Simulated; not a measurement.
# TiSi₂: X-ray emission and the states behind it

Zhiqinite (TiSi₂) in the orthorhombic space group Fddd; a = 4.773 Å, b = 8.236 Å and c = 8.523 Å. Calculated with the PBE functional (a plane-wave cutoff of 420 eV and 10 × 10 × 10 k-points); the density of states was taken on 14 × 14 × 14 k-points. Each emission line was made from the density of states around the emitting atom, broadened by 0.5 eV (Gaussian, full width), by the core hole's lifetime and by 0.08 eV more for each eV of depth, for the lifetime of the hole that is left in the band, without transition matrix elements; energies count from the Fermi level, not from the core level.

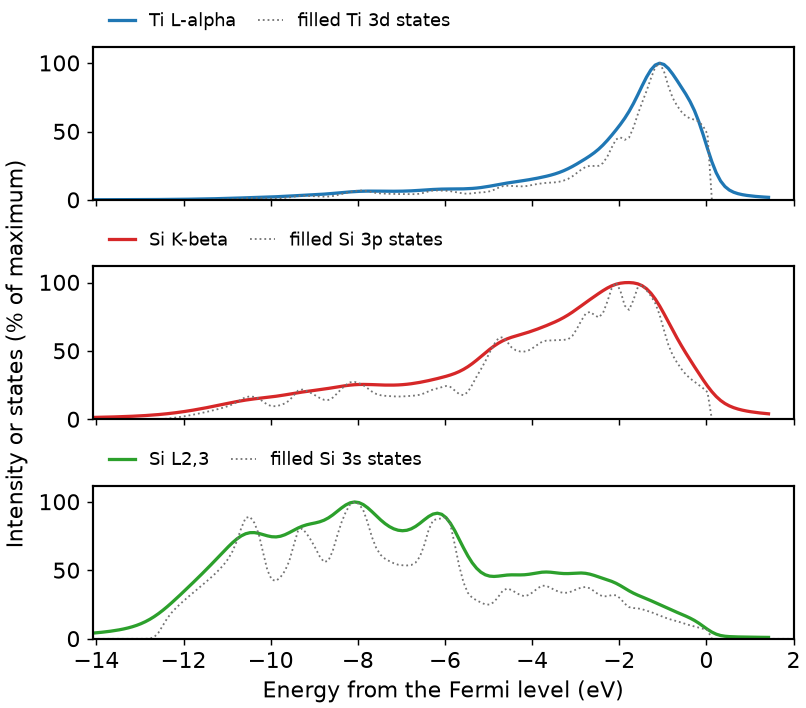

Maxima of at least 15 % of a line's height: Ti L-alpha at −1.1 eV; Si K-beta at −7.8 eV (26 %) and −1.8 eV (100 %); Si L2,3 at −10.4 eV (78 %), −8.1 eV (100 %), −6.2 eV (92 %), −3.7 eV (49 %) and −2.9 eV (48 %). Each line shows only some of the states around its own atom: Ti L-alpha the d states of Ti; Si K-beta the p states of Si; Si L2,3 the s and d states of Si (this run's projection holds Si 3s alone).

Measured cost: 13 s on 4 threads of Intel Xeon Platinum 8488C (Sapphire Rapids), shared host (SCF, states at listed k-points, bands and DOS, PBE, TiSi2, 6 atoms, k-mesh 10×10×10, cutoff 420 eV, dense mesh 14×14×14).
